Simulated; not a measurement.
# Band structure of SnSeS

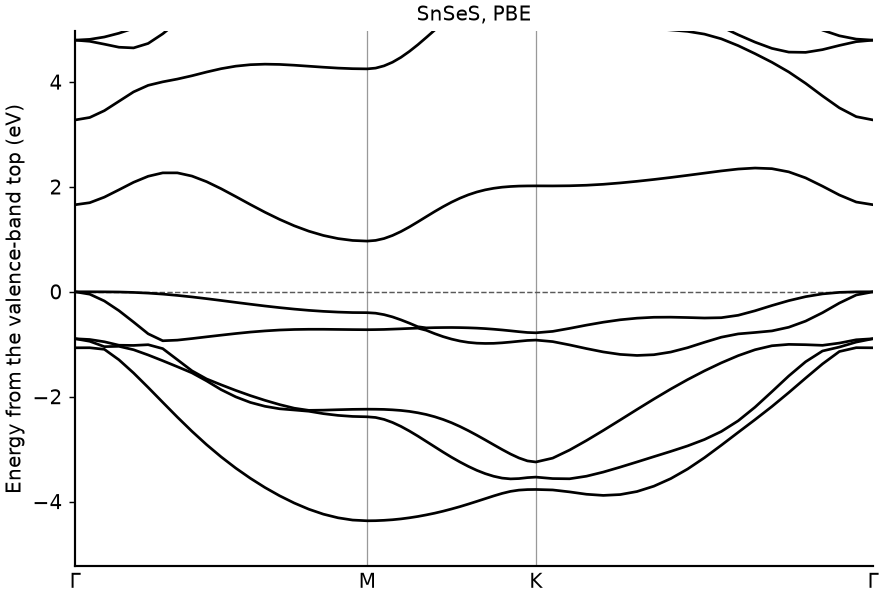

A single layer of SnSeS with a hexagonal cell, 3.1 Å from its lowest to its highest nuclei; a = 3.785 Å in the plane. The plot shows bands computed with PBE (a plane-wave cutoff of 420 eV and 7 × 7 × 1 k-points). Zero is the top of the valence band.

Along this path the valence-band top lies at Γ and the conduction-band bottom at M. The gap between them is 0.97 eV and indirect; the smallest vertical gap is 1.37 eV, at M. The uppermost set of filled bands, five in number, spans 4.4 eV on these lines. Gaps from PBE tend to fall short of measured ones, often by a third or more. Spin–orbit coupling is left out.

The run (SCF and bands, PBE, SnSeS, 3 atoms, k-mesh 7×7×1, cutoff 420 eV) took 8.4 s on 4 threads of Arm Neoverse V2, shared host.
